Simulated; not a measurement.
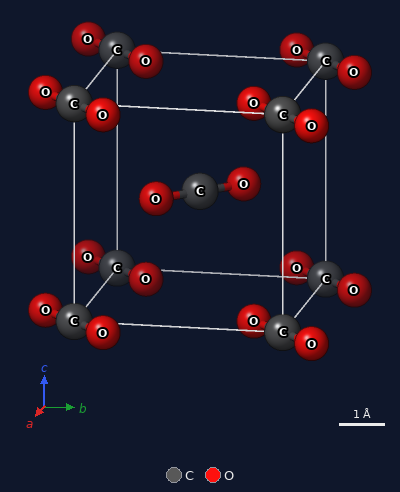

The input geometry (ball-and-stick view of the cell of the calculation, seen slightly off an axis). Near neighbours in the crystal (not all of them lie inside the picture): C has 2 O at 1.17 Å; O has 1 C at 1.17 Å.

**CO2: single-point calculation**

The run: single-point calculation of CO2 (P4₂/mnm, 6 atoms in the cell). Method and program: DFT, PBE, plane waves, PAW, no spin polarisation.

The structure derives from a Materials Project entry.

### Output
```
Engine: dft, x86_64-unknown-linux-gnu
Pseudopotentials: kind: paw
Pseudopotential: C, paw, valence charge 4, recommended cutoff 420 eV (normal), C.paw
Pseudopotential: O, paw, valence charge 6, recommended cutoff 420 eV (normal), O.paw
Functional definition: PBE
  parameter kappa = 0.804
  parameter beta = 0.06672455060314922
  exchange = pbe_x(kappa = kappa, mu = beta*pi^2/3)
  correlation = pbe_c(beta = beta)
Crystal: 6 atoms, lattice volume = 113.734 Å³
Basis set: ecut = 420 eV, 2209 PW (Γ), exchange–correlation on 64×64×72 points (8 copies of the dense FFT grid, shifted against one another)
Bands: 22, of which v1, the nominal top of the filled ones, is band 16 counted from 1 (15 counted from 0)
Symmetry: 16 space group operations
Space group: P42/mnm (ITA 136), of the structure as read, at distance tolerance 4.8e-5 Å
k-points: 40 of 216
Non-local potential: C, projectors of the file, l = 0: 2, l = 1: 2, l = 2: 1
Non-local potential: O, projectors of the file, l = 0: 2, l = 1: 2, l = 2: 1
PAW form: soft (Blöchl's): semilocal exchange-correlation on the pseudo side does not see the compensation charge
PAW one-centre angular grid: C, 110 points (default); XC on 64 Gauss nodes
PAW one-centre angular grid: O, 110 points (default); XC on 64 Gauss nodes
Initial density: superposition of atomic densities (chi_scale 0.1, normalization cell, long waves kept (reshape's long-wave potential 0.03 eV rms))
Initial wavefunctions: pseudopotential atomic-orbital guess
Functional: x = pbe(κ = 0.804, μ = 0.2195149727645171), c = pbe(β = 0.06672455060314922)
SCF iter   1: F=—  HF=-2771.711164 eV  |F-HF|=—  |Δ(HF+E_count)|=         —  Δρ=8.47e-2  dr2=6.11e0  ethr=3.10e-3  ⟨swp⟩=6.7  Hψ=4233  notcnv=0
preconditioner: auto → Resta (q_TF=auto, 2.209 Å⁻¹)  ε∞=2.5  [insulator: Δε(μ)=7.879 eV  Ē_g=16.352 eV  σ=0.020 eV  W_gap=1.00  n_scr=18 (ndim 8)  ℏωp=19.7 eV  f_vac=0.217  D(μ)=0.00/eV (n_scr^D=0)  ε∞_Penn≈2.5]
SCF iter   2: F=—  HF=-2770.062564 eV  |F-HF|=—  |Δ(HF+E_count)|=    1.65e0  Δρ=3.80e-2  dr2=8.88e-1  ethr=3.10e-3  ⟨swp⟩=3.0  Hψ=2164  notcnv=0  defer=62
SCF iter   3: F=—  HF=-2769.875211 eV  |F-HF|=—  |Δ(HF+E_count)|=   1.87e-1  Δρ=1.54e-2  dr2=1.89e-1  ethr=2.77e-3  ⟨swp⟩=2.0  Hψ=1480  notcnv=0  defer=22
automatic band count: iteration 3 solves 21 bands in place of 22: the levels show a gap, and the empty bands left out lie too high to hold charge; the band table lists the bands solved (type scf.n_extra_bands for more)
SCF iter   4: F=—  HF=-2769.839288 eV  |F-HF|=—  |Δ(HF+E_count)|=   3.59e-2  Δρ=3.61e-3  dr2=7.95e-3  ethr=5.91e-4  ⟨swp⟩=3.0  Hψ=1895  notcnv=0  defer=40
SCF iter   5: F=—  HF=-2769.840736 eV  |F-HF|=—  |Δ(HF+E_count)|=   1.45e-3  Δρ=4.33e-4  dr2=2.20e-4  ethr=2.49e-5  ⟨swp⟩=3.0  Hψ=1565  notcnv=0
automatic band count: iteration 5 solves 20 bands in place of 21: the levels show a gap, and the empty bands left out lie too high to hold charge; the band table lists the bands solved (type scf.n_extra_bands for more)
SCF iter   6: F=—  HF=-2769.840843 eV  |F-HF|=—  |Δ(HF+E_count)|=   1.07e-4  Δρ=1.67e-4  dr2=2.77e-5  ethr=6.86e-7  ⟨swp⟩=2.0  Hψ=1515  notcnv=0
SCF iter   7: F=—  HF=-2769.840915 eV  |F-HF|=—  |Δ(HF+E_count)|=   7.18e-5  Δρ=2.32e-5  dr2=7.20e-7  ethr=8.67e-8  ⟨swp⟩=2.0  Hψ=1393  notcnv=0
SCF iter   8: F=-2769.840915 eV  HF=-2769.840915 eV  |F-HF|=1.67e-9  |Δ(HF+E_count)|=   2.31e-8  Δρ=3.97e-6  dr2=1.42e-8  ethr=3.13e-10  ⟨swp⟩=6.1  Hψ=4031  notcnv=0
SCF 1 converged in 8 iterations: F = -2769.840915 eV  dr2 = 1.42e-8
  greatest PAW one-centre occupation: 0.884 electrons in one spin orbital (limit 2), on the O atom at site 3 (counted from 0), in its partial waves of l = 0
SCF converged after 8 iterations
Free energy (F): -2769.840915 eV
Harris-Foulkes:  -2769.840915 eV  (|F-HF|=1.67e-9)
Internal energy: -2769.840915 eV  (E = F + TS)
E sigma→0 (E₀):  -2769.840915 eV
Fermi energy:    -0.398735 eV
--- Per-component energies (eV) ---
  E_band       = -343.432317
  E_kinetic    = 869.296412
  E_local      = -2709.941152  (includes V_loc(G=0)·N_el)
  E_nonlocal   = 249.819578
  E_hartree    = 944.085252
  E_xc         = -382.574643
  E_vxc        = -483.450492  (∫ρ·V_xc dr)
  E_paw        = -831.543316  (= ΣΔE_a)
  E_vpaw       = -157.340839  (= ΣTr[D̂ρ^β])
  E_aug_tail   = 0.009887  (compensation charges beyond the density's cutoff)
  E_ewald      = -908.992933
  E_smearing   = -0.000000  (= −TS)
  E_closure    = -0.000000  (closes the sum)
  Σ components = -2769.840915   (vs F -2769.840915, Δ=0.00e0)
--- Forces (eV/Å), atoms counted from 1 ---
  atom   1  C      0.00000000     0.00000000     0.00000000
  atom   2  C      0.00000000     0.00000000     0.00000000
  atom   3  O     -0.00077775     0.00077775     0.00000000
  atom   4  O      0.00077775    -0.00077775     0.00000000
  atom   5  O      0.00077775     0.00077775     0.00000000
  atom   6  O     -0.00077775    -0.00077775     0.00000000
  max |Σ_I F_I| component: 6.94e-18 eV/Å
--- Stress (GPa, compression-positive) ---
        0.041701       0.000000       0.000000
        0.000000       0.041701       0.000000
        0.000000       0.000000      -0.024218
  P = ⅓ Tr σ = 0.0197 GPa (0.197 kbar)
--- Band table (eV; the first three rows and the last of 40) ---
  k-point 0: bands = ["-23.9723", "-23.8680", "-22.9197", "-22.9197", "-8.8477", "-8.7060", "-7.7846", "-7.6333", "-7.6333", "-7.2034", "-7.2034", "-7.1605", "-4.3062", "-3.8628", "-3.8628", "-3.8434", "2.8610", "4.3522", "4.6349", "4.6349"]
  k-point 1: bands = ["-23.9652", "-23.8749", "-22.9196", "-22.9196", "-8.8498", "-8.7248", "-7.7388", "-7.6118", "-7.6118", "-7.2284", "-7.2284", "-7.2013", "-4.2765", "-3.8754", "-3.8652", "-3.8652", "3.0645", "4.4000", "4.6492", "4.6492"]
  k-point 2: bands = ["-23.9459", "-23.8938", "-22.9195", "-22.9195", "-8.8448", "-8.7705", "-7.6187", "-7.5569", "-7.5569", "-7.3118", "-7.2901", "-7.2901", "-4.1937", "-3.9622", "-3.8704", "-3.8704", "3.6282", "4.5574", "4.6775", "4.6775"]
  k-point 39: bands = ["-23.8999", "-23.8999", "-22.9389", "-22.9389", "-8.7933", "-8.7933", "-7.6145", "-7.6145", "-7.6033", "-7.6033", "-7.3897", "-7.3897", "-3.9086", "-3.9086", "-3.6585", "-3.6585", "4.4159", "4.4159", "4.7878", "4.7878"]
```

The run was set up as follows.

### The input
```yaml
crystal:
  lattice:
    - [4.7534743958, 0.0, 0.0]
    - [0.0, 4.7534743958, 0.0]
    - [0.0, 0.0, 5.0334543238]
  atoms:
    - { symbol: C, position: [0.5, 0.5, 0.5] }
    - { symbol: C, position: [0.0, 0.0, 0.0] }
    - { symbol: O, position: [0.3259760135, 0.6740239865, 0.5] }
    - { symbol: O, position: [0.6740239865, 0.3259760135, 0.5] }
    - { symbol: O, position: [0.1740239865, 0.1740239865, 0.0] }
    - { symbol: O, position: [0.8259760135, 0.8259760135, 0.0] }
basis:
  ecutwfc: 420
kpoints:
  mp_grid: { grid: [6, 6, 6] }
hamiltonian:
  xc: pbe
scf:
  occupations: { method: gaussian, width: 0.02 }
  lower_state_search: "off"
  initial_density: { chi_scale: 0.1 }
output:
  forces: true
  eigenvalues: true
  stress: true
```

Launch command:
```bash
dft run input.yaml --threads 1 --pin off --max-ram 2560MiB --backend cpu --events-out ev --progress --plain --runs-dir out
```

### Summary

| quantity | value |
| --- | --- |
| outcome | converged |
| space group (tolerance 0.01 Å) | P4₂/mnm (136) |
| electrons treated | 32 |
| free energy | −2769.8409 eV |
| Fermi energy | −0.399 eV |
| gap on the k-point mesh | 6.52 eV |
| pressure | 0.02 GPa |
| largest force (length of the vector) | 0.001 eV/Å |
| hardware | 1 thread of Intel Xeon (Granite Rapids), 192 GiB of memory available, shared host |
| wall time | 2.9 s |
| peak memory | 0.4 GiB |

### Notes

Settings chosen away from the usual ones: scf.lower_state_search set to off; scf.initial_density.chi_scale set to 0.1.
